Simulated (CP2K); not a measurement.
**CsSnI3: 6 runs along one coordinate**

System: CsSnI3 (Pm-3m, 5 atoms in the cell).
Method: Kohn-Sham DFT of a periodic cell, PBEsol, GTH-PBE with UZH-TZVP basis, no spin polarisation (CP2K 2026.2).

The 6 runs differ only in the geometry, by an even scaling of the cell at fixed fractional positions. The structure derives from an entry of the Crystallography Open Database.

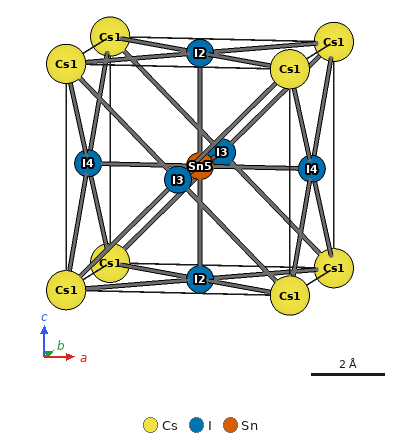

Figure 1. The structure of run 4 (ball-and-stick view of the cell of the calculation, seen slightly off an axis; atoms are numbered from 1 in the order of the input).

**Input of run 4**
```
&GLOBAL
  PROJECT cssni3_eos
  RUN_TYPE ENERGY_FORCE
  PRINT_LEVEL LOW
&END GLOBAL
&FORCE_EVAL
  METHOD QS
  STRESS_TENSOR ANALYTICAL
  &DFT
    BASIS_SET_FILE_NAME BASIS_MOLOPT_UZH
    POTENTIAL_FILE_NAME POTENTIAL_UZH
    WFN_RESTART_FILE_NAME previous-RESTART.kp
    &MGRID
      CUTOFF 450
      REL_CUTOFF 60
      NGRIDS 4
    &END MGRID
    &QS
      METHOD GPW
      EPS_DEFAULT 1.0E-10
    &END QS
    &KPOINTS
      SCHEME MONKHORST-PACK 5 5 5
      GAMMA_CENTERED T
      SYMMETRY T
      SYMMETRY_BACKEND SPGLIB
    &END KPOINTS
    &SCF
      SCF_GUESS RESTART
      EPS_SCF 1.0E-6
      MAX_SCF 100
      ADDED_MOS 16
      CHOLESKY OFF
      EPS_EIGVAL 1.0E-7
      &DIAGONALIZATION ON
        ALGORITHM STANDARD
      &END DIAGONALIZATION
      &MIXING ON
        METHOD BROYDEN_MIXING
        ALPHA 0.4
        BETA 1.5
        NBUFFER 8
      &END MIXING
      &SMEAR ON
        METHOD FERMI_DIRAC
        ELECTRONIC_TEMPERATURE [K] 580.226
      &END SMEAR
    &END SCF
    &XC
      &XC_FUNCTIONAL
        &GGA_X_PBE_SOL
        &END GGA_X_PBE_SOL
        &GGA_C_PBE_SOL
        &END GGA_C_PBE_SOL
      &END XC_FUNCTIONAL
    &END XC
    &PRINT
      &KPOINTS ON
      &END KPOINTS
      &MULLIKEN ON
      &END MULLIKEN
      &MO ON
        ENERGIES T
        OCCUPATION_NUMBERS T
        &EACH
          QS_SCF 0
        &END EACH
        ADD_LAST NUMERIC
      &END MO
    &END PRINT
  &END DFT
  &SUBSYS
    &CELL
      A 6.2467985487 0.0000000000 0.0000000000
      B 0.0000000000 6.2467985487 0.0000000000
      C 0.0000000000 0.0000000000 6.2467985487
      PERIODIC XYZ
    &END CELL
    &COORD
      Cs  0.0000000000 0.0000000000 0.0000000000
      I   3.1233992744 3.1233992744 0.0000000000
      I   3.1233992744 0.0000000000 3.1233992744
      I   0.0000000000 3.1233992744 3.1233992744
      Sn  3.1233992744 3.1233992744 3.1233992744
    &END COORD
    &KIND Cs
      BASIS_SET TZVP-MOLOPT-PBE-GTH-q9
      POTENTIAL GTH-PBE-q9
    &END KIND
    &KIND I
      BASIS_SET TZVP-MOLOPT-PBE-GTH-q7
      POTENTIAL GTH-PBE-q7
    &END KIND
    &KIND Sn
      BASIS_SET TZVP-MOLOPT-PBE-GTH-q4
      POTENTIAL GTH-PBE-q4
    &END KIND
    &PRINT
      &ATOMIC_COORDINATES ON
      &END ATOMIC_COORDINATES
      &CELL ON
      &END CELL
      &SYMMETRY ON
      &END SYMMETRY
    &END PRINT
  &END SUBSYS
  &PRINT
    &FORCES ON
    &END FORCES
    &STRESS_TENSOR ON
    &END STRESS_TENSOR
  &END PRINT
&END FORCE_EVAL
```

Command:
```bash
OMP_NUM_THREADS=1 mpirun -n 4 cp2k.psmp -i cssni3_eos.inp -o cssni3_eos.out
```

Lattice vectors (Å) and fractional positions of run 4:
```
   6.246799    0.000000    0.000000
   0.000000    6.246799    0.000000
   0.000000    0.000000    6.246799
Cs  0.000000  0.000000  0.000000
I   0.500000  0.500000  0.000000
I   0.500000  0.000000  0.500000
I   0.000000  0.500000  0.500000
Sn  0.500000  0.500000  0.500000
```

Run 5 differs from it as follows:
```diff
-      A 6.2467985487 0.0000000000 0.0000000000
-      B 0.0000000000 6.2467985487 0.0000000000
-      C 0.0000000000 0.0000000000 6.2467985487
+      A 6.2873633123 0.0000000000 0.0000000000
+      B 0.0000000000 6.2873633123 0.0000000000
+      C 0.0000000000 0.0000000000 6.2873633123
-      I   3.1233992744 3.1233992744 0.0000000000
-      I   3.1233992744 0.0000000000 3.1233992744
-      I   0.0000000000 3.1233992744 3.1233992744
-      Sn  3.1233992744 3.1233992744 3.1233992744
+      I   3.1436816562 3.1436816562 0.0000000000
+      I   3.1436816562 0.0000000000 3.1436816562
+      I   0.0000000000 3.1436816562 3.1436816562
+      Sn  3.1436816562 3.1436816562 3.1436816562
```

**Results, with one run withheld**

| run | volume per atom (Å³) | free energy per atom, from the lowest run given (meV) | pressure (GPa) | gap on the mesh (eV) |
| --- | --- | --- | --- | --- |
| 1 | 44.929 | 10.84 | 1.29 | 1.67 |
| 2 | 45.885 | 4.52 | 0.84 | 1.68 |
| 3 | 46.841 | 0.78 | 0.43 | 1.70 |
| 4 | 48.753 | 0.00 | −0.27 | 1.73 |
| 5 | 49.709 | ? | ? | ? |
| 6 | 50.665 | 6.61 | −0.82 | 1.77 |

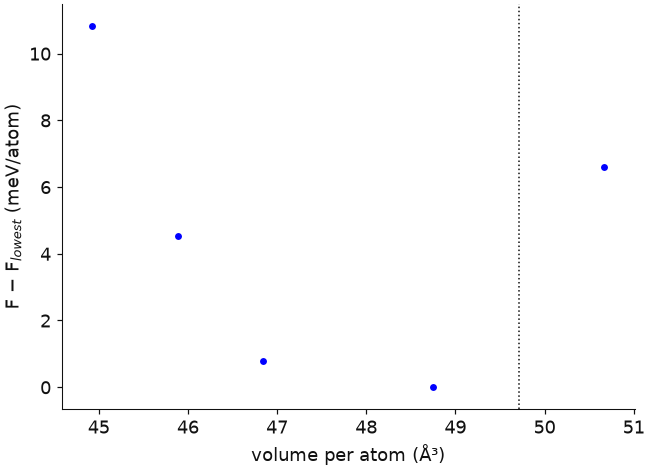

Figure 2. Free energy per atom of the runs given; the dotted line marks run 5.

Fit the runs given and predict run 5.

A cubic polynomial in V^(−2/3) (the Birch–Murnaghan form), fitted to the 5 runs given, misses them by under 0.01 meV per atom. With x = V^(−2/3) − 0.07641 Å⁻², it reads F = −0.23943 + 1316.3 x + 1.006e+06 x² + 4.4277e+06 x³ (meV per atom). At run 5 it gives 2.48 meV per atom, and the run itself gives 2.48. The slope of the fit gives a pressure −dF/dV of −0.56 GPa there, and the run prints −0.56 GPa. The fit has its minimum at 47.962 Å³ per atom, where V d²F/dV² gives 17 GPa: the bulk modulus at this level, since symmetry fixes the shape and the positions. The gap on the mesh goes, without turning, from 1.67 eV in run 1 to 1.77 eV in run 6; run 5 has 1.75 eV. These are gaps of this functional on this mesh, which can miss the band edges; they aren't the measured gap.

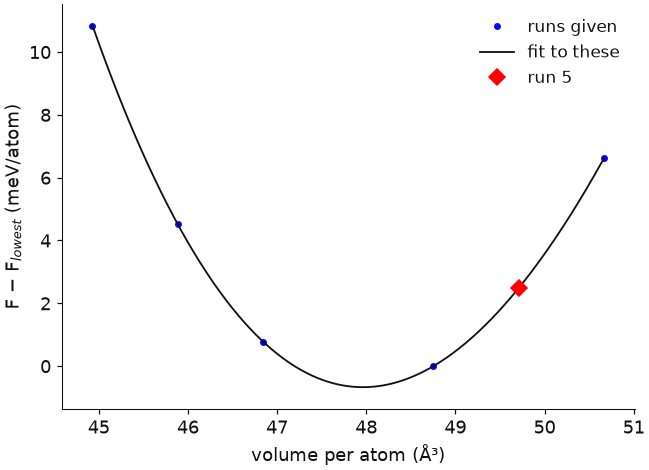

Figure 3. The fit and the withheld run.

**Some lines of the output (run 5)**
```
[...]
 CELL| Volume [angstrom^3]:                                           248.545366
 CELL_REF| Volume [angstrom^3]:                                       248.545366
                        Smear method:                                FERMI_DIRAC
  Step     Update method      Time    Convergence         Total energy    Change
  Fermi energy:                                                 0.07938387853932
  Total energy:                                               -58.03851429867291
  Total energy (extrapolated to T->0):                        -58.03851429851813
 MO| E(Fermi):            0.079384 a.u.          2.160145 eV
```

Timing: 6 timed runs behind this (PBEsol single point; inputs of 5 atoms) took 6.1 to 9.6 s of wall time each (median 6.3 s), on 4 MPI ranks of Arm Neoverse V2. The hosts were shared with other jobs, which can slow a run.
